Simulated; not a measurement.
**Si2P+ (singlet): one geometry, many settings**

What do other methods and options give for Si2P+ (singlet) at this geometry, and how long do they take?

Computed with an electronic-structure code, Gaussian basis. Level: the settings change from run to run.

31 further runs of the same task are left out: 8 for a known fault of the program, 9 that didn't finish, 14 set aside as unsound or not needed. Runs told in other sessions of the task aren't counted.

### Step 1. The system

The geometry is a PBE0/def2-TZVP stationary point (not a proven minimum) of the parent state, kept for this charge and spin.

3 atoms, charge 1, spin multiplicity 1.

Atoms are counted from 1 here; the program's logs count them from 0.

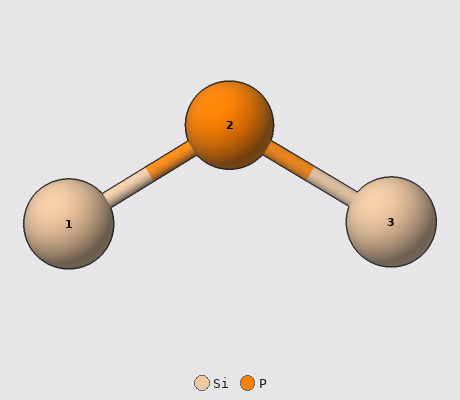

The structure; silicon light orange, phosphorus orange; atoms are numbered from 1 in the order of the file.

### Step 2. CCSD on RHF/cc-pVDZ

in.yaml

```yaml
crystal:
  periodic: [false, false, false]
  atoms:
    - {symbol: Si, position_ang: [0.000000, -0.386578, 1.794001]}
    - {symbol: P, position_ang: [0.000000, 0.701061, 0.000000]}
    - {symbol: Si, position_ang: [0.000000, -0.386578, -1.794001]}
basis:
  gaussian: {orbitals: cc-pVDZ}
total_charge: 1
magnetization: {spin_polarized: false}
correlation: {method: ccsd, electrons: all}
scf: {omitted_lower_state_checks: [cluster_reference]}
```

Started as:

```sh
$ dft run in.yaml --threads 1 --pin off --events-out ev --progress --plain --max-ram 2393MiB
```

Output:

```text
Functional definition: HF
  name "HF"
  cite "Fock, Z. Phys. 61, 126 (1930) doi:10.1007/BF01340294"
  parent pbe
  exchange = exact_x
  correlation = 0
these checks for a lower state are left out or cut short: cluster_reference
562 factors; integrals over basis functions are off by at most 9.1e-4 eV
mean field evaluation 1: about -24985.0392 eV, gradient 2.4e1 eV
mean field evaluation 2: about -24985.3128 eV, gradient 2.4e1 eV
mean field evaluation 4: about -24987.6214 eV, gradient 2.1e0 eV
mean field evaluation 8: about -24987.6843 eV, gradient 3.7e-1 eV
mean field evaluation 16: about -24987.6873 eV, gradient 3.1e-6 eV
mean field -24987.68728102 eV, -918.2805703147 hartree, gradient 3.1e-6 eV, S^2 0.000000; 0 other end points of the search recorded, 0 dependent functions left out
reference -24987.68728102 eV, -918.2805703147 hartree; 21, 21 occupied and 33, 33 virtual orbitals, 562 factors
second order -7.37003211 eV of doubles, -0.00000000 eV of singles
cycle   1  -7.72629839 eV  change   -3.6e-1 eV  update   1.3e-1
cycle   2  -8.09270798 eV  change   -3.7e-1 eV  update   4.6e-2
cycle   3  -8.21990001 eV  change   -1.3e-1 eV  update   3.0e-2
cycle   4  -8.21064196 eV  change    9.3e-3 eV  update   9.7e-3
cycle   5  -8.21208089 eV  change   -1.4e-3 eV  update   5.2e-3
cycle   6  -8.21269912 eV  change   -6.2e-4 eV  update   2.1e-3
cycle   7  -8.21210403 eV  change    6.0e-4 eV  update   9.1e-4
cycle   8  -8.21234508 eV  change   -2.4e-4 eV  update   3.0e-4
cycle   9  -8.21243545 eV  change   -9.0e-5 eV  update   1.1e-4
cycle  10  -8.21238864 eV  change    4.7e-5 eV  update   4.2e-5
Total energy: -24995.89966966 eV, -918.5823700308 hartree
Checks for a lower state left out: cluster_reference
```

Run time: 0.97 s. Hardware: 1 thread of AMD EPYC 9R45, shared host.

From the report: correlation -8.2124 eV; T1 0.017; largest double amplitude 0.07.

### Step 3. BCCD/STO-3G

in.yaml

```yaml
crystal:
  periodic: [false, false, false]
  atoms:
    - {symbol: Si, position_ang: [0.000000, -0.386578, 1.794001]}
    - {symbol: P, position_ang: [0.000000, 0.701061, 0.000000]}
    - {symbol: Si, position_ang: [0.000000, -0.386578, -1.794001]}
basis:
  gaussian: {orbitals: STO-3G}
total_charge: 1
magnetization: {spin_polarized: false}
hamiltonian: {xc: {name: PBE0}}
correlation: {method: bccd, electrons: outside_noble_gas}
scf: {lower_state_search: off}
output: {forces: true}
```

Same command.

Output, cut to the lines that bear on the results:

```text
Functional definition: PBE0
  name "PBE0"
  cite "Adamo & Barone, J. Chem. Phys. 110, 6158 (1999) doi:10.1063/1.478522"
  cite "Perdew, Burke & Ernzerhof, Phys. Rev. Lett. 77, 3865 (1996) doi:10.1103/PhysRevLett.77.3865"
  parent pbe
[...]
284 factors; integrals over basis functions are off by at most 2.3e-5 eV
[...]
mean field -24738.35855660 eV, -909.1179086935 hartree, gradient 4.5e-6 eV, S^2 0.000000; 0 other end points of the search recorded, 0 dependent functions left out
15 core orbitals not correlated: weight in the atoms' cores, before any rotation towards them, 0.999 or more for the frozen orbitals, at most 0.000 for the correlated occupied ones
reference -24703.63393538 eV, -907.8418024005 hartree; 6, 6 occupied and 6, 6 virtual orbitals, 284 factors
second order -4.52747491 eV of doubles, -0.27768655 eV of singles
cycle   1  -3.56635963 eV  change     1.2e0 eV  update   2.5e-1
[...]
cycle  13  -4.39416465 eV  change   -1.1e-6 eV  update   2.6e-6
[...]
Total energy: -24708.02810003 eV, -908.0032849731 hartree
Atom 0 at     0.000000    -0.386578     1.794001 Å, force    -0.000000     0.550936    -1.261034 eV/Å
Atom 1 at     0.000000     0.701061     0.000000 Å, force    -0.000000    -1.101872    -0.000000 eV/Å
Atom 2 at     0.000000    -0.386578    -1.794001 Å, force     0.000000     0.550936     1.261034 eV/Å
Dipole moment:    -0.000000    -0.332503     0.000000 e Å
Checks for a lower state left out: starts, cluster_reference, orbital_swaps, neighbouring_geometries, increment
```

Run time: 0.72 s. Hardware: 1 thread of AMD EPYC 9R45, shared host.

From the report: correlation -4.3942 eV; largest double amplitude 0.11.

### Step 4. NEVPT2(6,5)/cc-pVDZ

in.yaml

```yaml
crystal:
  periodic: [false, false, false]
  atoms:
    - {symbol: Si, position_ang: [0.000000, -0.386578, 1.794001]}
    - {symbol: P, position_ang: [0.000000, 0.701061, 0.000000]}
    - {symbol: Si, position_ang: [0.000000, -0.386578, -1.794001]}
basis:
  gaussian: {orbitals: cc-pVDZ}
total_charge: 1
correlation: {method: sc_nevpt2, electrons: valence, active_space: {window: {electrons: 6, orbitals: 5}, states: [{multiplicity: 1, weights: [0.5, 0.5, 0.5, 1]}, {multiplicity: 3, weights: [1]}], root: 2}}
scf: {lower_state_search: off}
```

The command is unchanged.

Output, cut to the lines that bear on the results:

```text
Functional definition: HF
  name "HF"
  cite "Fock, Z. Phys. 61, 126 (1930) doi:10.1007/BF01340294"
  parent pbe
[...]
1040 factors; integrals over basis functions are off by at most 1.8e-7 eV
[...]
mean field -24987.68734089 eV, -918.2805725150 hartree, gradient 3.1e-6 eV, S^2 0.000000; 0 other end points of the search recorded, 0 dependent functions left out
reference -24987.68734089 eV, -918.2805725150 hartree; 21, 21 occupied and 33, 33 virtual orbitals, 1040 factors
state -24988.29577926 eV, -918.3029322124 hartree
state -24985.34117628 eV, -918.1943525557 hartree
state -24985.27881505 eV, -918.1920608230 hartree
state -24985.22896947 eV, -918.1902290316 hartree
state -24988.29577926 eV, -918.3029322124 hartree; corrected -24994.48050041 eV, -918.5302165227 hartree
state -24985.34117628 eV, -918.1943525557 hartree; corrected -24991.05661905 eV, -918.4043912036 hartree
state -24985.27881505 eV, -918.1920608230 hartree; corrected -24991.27854531 eV, -918.4125468432 hartree
state -24985.22896947 eV, -918.1902290316 hartree; corrected -24991.14603929 eV, -918.4076773365 hartree
state -24986.07777042 eV, -918.2214218911 hartree
state -24986.07777042 eV, -918.2214218911 hartree; corrected -24991.75249956 eV, -918.4299643407 hartree
an earlier search ended where averaged states of different weights were degenerate, so these states were given the mean of their weights and the orbitals were optimised with it; in the result, neighbours among these states lie up to 5.0e-2 eV apart
Total energy: -24991.27854531 eV, -918.4125468432 hartree
Checks for a lower state left out: stability, starts, cluster_reference, orbital_swaps, neighbouring_geometries, increment
```

It took 7 s on 1 thread of AMD EPYC 9R45, shared host.

From the report: 52 determinants; active occupations (of the averaged states) 1.96, 1.65, 1.46, 0.63, 0.31.

### Step 5. CCSD(T)/6-31G*

in.yaml

```yaml
crystal:
  periodic: [false, false, false]
  atoms:
    - {symbol: Si, position_ang: [0.000000, -0.386578, 1.794001]}
    - {symbol: P, position_ang: [0.000000, 0.701061, 0.000000]}
    - {symbol: Si, position_ang: [0.000000, -0.386578, -1.794001]}
basis:
  gaussian: {orbitals: "6-31G*", fitting: {mean_field: def2-universal-jkfit}}
total_charge: 1
magnetization: {spin_polarized: true, initial_magnetization: 0}
hamiltonian: {xc: {name: r2SCAN}}
correlation: {method: ccsd_t, electrons: outside_noble_gas}
scf: {lower_state_search: light}
```

The command is unchanged.

Output, cut to the lines that bear on the results:

```text
Functional definition: r2SCAN
  name "r2SCAN"
  cite "Furness, Kaplan, Ning, Perdew & Sun, J. Phys. Chem. Lett. 11, 8208 (2020) doi:10.1021/acs.jpclett.0c02405"
  cite "Furness, Kaplan, Ning, Perdew & Sun, J. Phys. Chem. Lett. 11, 9248 (2020) doi:10.1021/acs.jpclett.0c03077"
  parent r2scan
[...]
384 factors; integrals over basis functions are off by at most 4.1e-2 eV
[...]
mean field -25030.42996426 eV, -919.8513349516 hartree, gradient 2.2e-6 eV, S^2 0.000000; 2 other end points of the search recorded, 0 dependent functions left out
15 core orbitals not correlated: weight in the atoms' cores, before any rotation towards them, 1.000 or more for the frozen orbitals, at most 0.000 for the correlated occupied ones
reference -24985.37808506 eV, -918.1957089286 hartree; 6, 6 occupied and 36, 36 virtual orbitals, 384 factors
second order -7.34201853 eV of doubles, -0.37481602 eV of singles
cycle   1  -7.31798791 eV  change    3.9e-1 eV  update   1.7e-1
[...]
cycle  11  -7.90976276 eV  change   -5.9e-6 eV  update   7.8e-6
perturbative correction -0.59602218 eV, -0.0219034113 hartree
Total energy: -24993.88387001 eV, -918.5082907599 hartree
```

It took 3.5 s on 1 thread of AMD EPYC 9R45, shared host.

From the report: ⟨S²⟩ of the determinant 0.000 (pure singlet: 0.00); correlation -8.5058 eV; T1 0.021; largest double amplitude 0.07. The orbitals are Kohn-Sham ones, so correlation energy and T1 don't compare with those on Hartree-Fock orbitals.

### Step 6. MP2 on RHF/cc-pVDZ

in.yaml

```yaml
crystal:
  periodic: [false, false, false]
  atoms:
    - {symbol: Si, position_ang: [0.000000, -0.386578, 1.794001]}
    - {symbol: P, position_ang: [0.000000, 0.701061, 0.000000]}
    - {symbol: Si, position_ang: [0.000000, -0.386578, -1.794001]}
basis:
  gaussian: {orbitals: cc-pVDZ}
total_charge: 1
magnetization: {spin_polarized: false}
correlation: {method: mp2, electrons: outside_noble_gas}
accuracy: high
```

Same command.

Output:

```text
Functional definition: HF
  name "HF"
  cite "Fock, Z. Phys. 61, 126 (1930) doi:10.1007/BF01340294"
  parent pbe
  exchange = exact_x
  correlation = 0
1115 factors; integrals over basis functions are off by at most 3.3e-9 eV
mean field evaluation 1: about -24985.0317 eV, gradient 2.4e1 eV
mean field evaluation 2: about -24985.3170 eV, gradient 2.4e1 eV
mean field evaluation 4: about -24987.6203 eV, gradient 2.0e0 eV
mean field evaluation 8: about -24987.6844 eV, gradient 3.7e-1 eV
mean field evaluation 16: about -24987.6873 eV, gradient 2.1e-6 eV
mean field -24987.68734092 eV, -918.2805725162 hartree, gradient 7.0e-8 eV, S^2 0.000000; 0 other end points of the search recorded, 0 dependent functions left out
15 core orbitals not correlated: weight in the atoms' cores, before any rotation towards them, 1.000 or more for the frozen orbitals, at most 0.000 for the correlated occupied ones
reference -24987.68734092 eV, -918.2805725162 hartree; 6, 6 occupied and 33, 33 virtual orbitals, 1115 factors
second order -6.84002499 eV of doubles, -0.00000000 eV of singles
Total energy: -24994.52736592 eV, -918.5319387983 hartree
```

Run time: 0.87 s. Hardware: 1 thread of AMD EPYC 9R45, shared host.

### Step 7. CCSDT(Q)/B on RHF/6-31G

in.yaml: that of step 6 with these lines changed.

```diff
@@ -7,6 +7,5 @@
 basis:
-  gaussian: {orbitals: cc-pVDZ}
+  gaussian: {orbitals: 6-31G}
 total_charge: 1
 magnetization: {spin_polarized: false}
-correlation: {method: mp2, electrons: outside_noble_gas}
-accuracy: high
+correlation: {method: ccsdt_q_b, electrons: valence}
```

Same command.

Output, cut to the lines that bear on the results:

```text
Functional definition: HF
  name "HF"
  cite "Fock, Z. Phys. 61, 126 (1930) doi:10.1007/BF01340294"
  parent pbe
[...]
771 factors; integrals over basis functions are off by at most 5.0e-8 eV
[...]
mean field -24984.04293659 eV, -918.1466431270 hartree, gradient 6.0e-6 eV, S^2 0.000000; 0 other end points of the search recorded, 0 dependent functions left out
15 core orbitals not correlated: weight in the atoms' cores, before any rotation towards them, 1.000 or more for the frozen orbitals, at most 0.000 for the correlated occupied ones
reference -24984.04293659 eV, -918.1466431270 hartree; 6, 6 occupied and 18, 18 virtual orbitals, 771 factors
second order -3.86295076 eV of doubles, -0.00000000 eV of singles
cycle   1  -4.03085282 eV  change   -1.7e-1 eV  update   1.7e-1
[...]
cycle  19  -4.82425206 eV  change    1.6e-7 eV  update   3.9e-7
perturbative correction -0.01533385 eV, -0.0005635086 hartree
Total energy: -24988.88252250 eV, -918.3244946288 hartree
```

Run time: 2.2 s. Hardware: 1 thread of AMD EPYC 9R45, shared host.

From the report: correlation -4.8396 eV; T1 0.044; largest double amplitude 0.10.

### Step 8. HF/STO-3G

in.yaml: that of step 7 with these lines changed.

```diff
@@ -7,5 +7,7 @@
 basis:
-  gaussian: {orbitals: 6-31G}
+  gaussian: {orbitals: STO-3G}
 total_charge: 1
-magnetization: {spin_polarized: false}
-correlation: {method: ccsdt_q_b, electrons: valence}
+magnetization: {spin_polarized: true, initial_magnetization: 0}
+hamiltonian: {xc: hf}
+scf: {lower_state_search: full}
+output: {orbitals: {seedname: orbitals}}
```

Same command.

Output:

```text
Functional definition: HF
  name "HF"
  cite "Fock, Z. Phys. 61, 126 (1930) doi:10.1007/BF01340294"
  parent pbe
  exchange = exact_x
  correlation = 0
284 factors; integrals over basis functions are off by at most 2.3e-5 eV
mean field evaluation 1: about -24700.6771 eV, gradient 1.9e1 eV
mean field evaluation 2: about -24700.6927 eV, gradient 1.9e1 eV
mean field evaluation 4: about -24704.1023 eV, gradient 7.6e-1 eV
mean field evaluation 8: about -24704.1284 eV, gradient 7.0e-3 eV
mean field evaluation 16: about -24704.0800 eV, gradient 4.1e-1 eV
mean field evaluation 32: about -24697.1623 eV, gradient 1.7e1 eV
mean field evaluation 64: about -24703.6489 eV, gradient 2.0e0 eV
mean field evaluation 96: about -24703.9596 eV, gradient 4.9e-1 eV
mean field evaluation 128: about -24703.9781 eV, gradient 2.4e0 eV
mean field -24704.12840609 eV, -907.8599738641 hartree, gradient 8.5e-6 eV, S^2 0.000000; 5 other end points of the search recorded, 0 dependent functions left out
reference -24704.12840609 eV, -907.8599738641 hartree; 21, 21 occupied and 6, 6 virtual orbitals, 284 factors
Total energy: -24704.12840609 eV, -907.8599738641 hartree
```

Run time: 0.36 s. Hardware: 1 thread of AMD EPYC 9R45, shared host.

From the report: ⟨S²⟩ of the determinant 0.000 (pure singlet: 0.00).

### Step 9. CCSD(T) on UHF/def2-SVPD

in.yaml: that of step 8 with these lines changed.

```diff
@@ -7,7 +7,5 @@
 basis:
-  gaussian: {orbitals: STO-3G}
+  gaussian: {orbitals: def2-SVPD}
 total_charge: 1
 magnetization: {spin_polarized: true, initial_magnetization: 0}
-hamiltonian: {xc: hf}
-scf: {lower_state_search: full}
-output: {orbitals: {seedname: orbitals}}
+correlation: {method: ccsd_t, electrons: outside_noble_gas}
```

The command is unchanged.

Output, cut to the lines that bear on the results:

```text
Functional definition: HF
  name "HF"
  cite "Fock, Z. Phys. 61, 126 (1930) doi:10.1007/BF01340294"
  parent pbe
[...]
675 factors; integrals over basis functions are off by at most 7.9e-4 eV
[...]
mean field -24979.72622964 eV, -917.9880070727 hartree, gradient 2.7e-6 eV, S^2 0.000000; 15 other end points of the search recorded, 0 dependent functions left out
determinant -24979.72622964 eV, -917.9880070727 hartree, with singles and doubles -24987.70817375 eV, -918.2813381082 hartree
determinant -24977.97442629 eV, -917.9236294868 hartree, with singles and doubles -24985.09127106 eV, -918.1851687082 hartree
determinant -24977.63769677 eV, -917.9112549054 hartree, with singles and doubles -24984.77209084 eV, -918.1734390514 hartree
determinant -24977.43348686 eV, -917.9037503295 hartree, with singles and doubles -24984.99706410 eV, -918.1817066662 hartree
[...]
determinant -24976.99933452 eV, -917.8877955254 hartree, with singles and doubles -24984.92321286 eV, -918.1789926834 hartree
determinant -24976.88249417 eV, -917.8835017216 hartree, with singles and doubles -24984.34483158 eV, -918.1577375635 hartree
determinant -24976.23811389 eV, -917.8598211832 hartree, with singles and doubles -24984.34692958 eV, -918.1578146633 hartree
15 core orbitals not correlated: weight in the atoms' cores, before any rotation towards them, 1.000 or more for the frozen orbitals, at most 0.000 for the correlated occupied ones
reference -24979.72622964 eV, -917.9880070727 hartree; 6, 6 occupied and 51, 51 virtual orbitals, 675 factors
second order -7.07294787 eV of doubles, -0.00000000 eV of singles
cycle   1  -7.96181369 eV  change   -1.1e-1 eV  update   1.8e-2
[...]
cycle   9  -7.97126934 eV  change    6.4e-6 eV  update   9.5e-6
perturbative correction -0.55554293 eV, -0.0204158262 hartree
Total energy: -24988.25304191 eV, -918.3013616441 hartree
```

Wall time 9 s (1 thread of AMD EPYC 9R45, shared host).

From the report: ⟨S²⟩ of the determinant 0.000 (pure singlet: 0.00); correlation -8.5268 eV; T1 0.031; largest double amplitude 0.07.

### Step 10. CASSCF(8,6)/cc-pVDZ

in.yaml

```yaml
crystal:
  periodic: [false, false, false]
  atoms:
    - {symbol: Si, position_ang: [0.000000, -0.386578, 1.794001]}
    - {symbol: P, position_ang: [0.000000, 0.701061, 0.000000]}
    - {symbol: Si, position_ang: [0.000000, -0.386578, -1.794001]}
basis:
  gaussian: {orbitals: cc-pVDZ}
total_charge: 1
hamiltonian: {pseudopotentials: {relativity: scalar}}
correlation: {active_space: {window: {electrons: 8, orbitals: 6}, states: [{multiplicity: 1, weights: [1, 0.5, 1]}, {multiplicity: 3, weights: [1]}], root: 2}}
scf: {lower_state_search: full}
```

The command is unchanged.

Output, cut to the lines that bear on the results:

```text
Functional definition: HF
  name "HF"
  cite "Fock, Z. Phys. 61, 126 (1930) doi:10.1007/BF01340294"
  parent pbe
[...]
1040 factors; integrals over basis functions are off by at most 1.8e-7 eV
[...]
mean field -25037.08777901 eV, -920.0960051310 hartree, gradient 3.1e-6 eV, S^2 0.000000; 0 other end points of the search recorded, 0 dependent functions left out
reference -25037.08777901 eV, -920.0960051310 hartree; 21, 21 occupied and 33, 33 virtual orbitals, 1040 factors
state -25037.88054247 eV, -920.1251386509 hartree
state -25034.92930536 eV, -920.0166826874 hartree
state -25034.63533719 eV, -920.0058795564 hartree
state -25035.51048762 eV, -920.0380407416 hartree
[...]
Total energy: -25034.63533719 eV, -920.0058795564 hartree
Relativity: scalar
```

Wall time 28 s (1 thread of AMD EPYC 9R45, shared host).

From the report: 225 determinants; active occupations (of the averaged states) 1.99, 1.92, 1.68, 1.57, 0.64, 0.20.

### Step 11. All runs side by side

```tsv
level	correlated	functions	energy (eV)	time
CCSD on RHF/cc-pVDZ	all	54	-24995.8997	0.97 s
BCCD/STO-3G (on PBE0 orbitals)	outside noble gas	27	-24708.0281	0.72 s
NEVPT2(6,5)/cc-pVDZ (excited root 2 of an average)	valence	54	-24991.2785	7 s
CCSD(T)/6-31G* (on r2SCAN orbitals)	outside noble gas	57	-24993.8839	3.5 s
MP2 on RHF/cc-pVDZ	outside noble gas	54	-24994.5274	0.87 s
CCSDT(Q)/B on RHF/6-31G	valence	39	-24988.8825	2.2 s
HF/STO-3G		27	-24704.1284	0.36 s
CCSD(T) on UHF/def2-SVPD	outside noble gas	72	-24988.2530	9 s
CASSCF(8,6)/cc-pVDZ (excited root 2 of an average, relativity set)		54	-25034.6353	28 s
```

### Step 12. Results

| quantity | value |
| --- | --- |
| runs | 9 |
| quickest | HF/STO-3G, 0.36 s |
| slowest | CASSCF(8,6)/cc-pVDZ (excited root 2 of an average, relativity set), 28 s |

Total energies in different bases, with other cores or another treatment of relativity can't be set against each other. CASSCF(8,6)/cc-pVDZ (excited root 2 of an average, relativity set) took 76 times as long as HF/STO-3G; the jobs differ in more than the method.
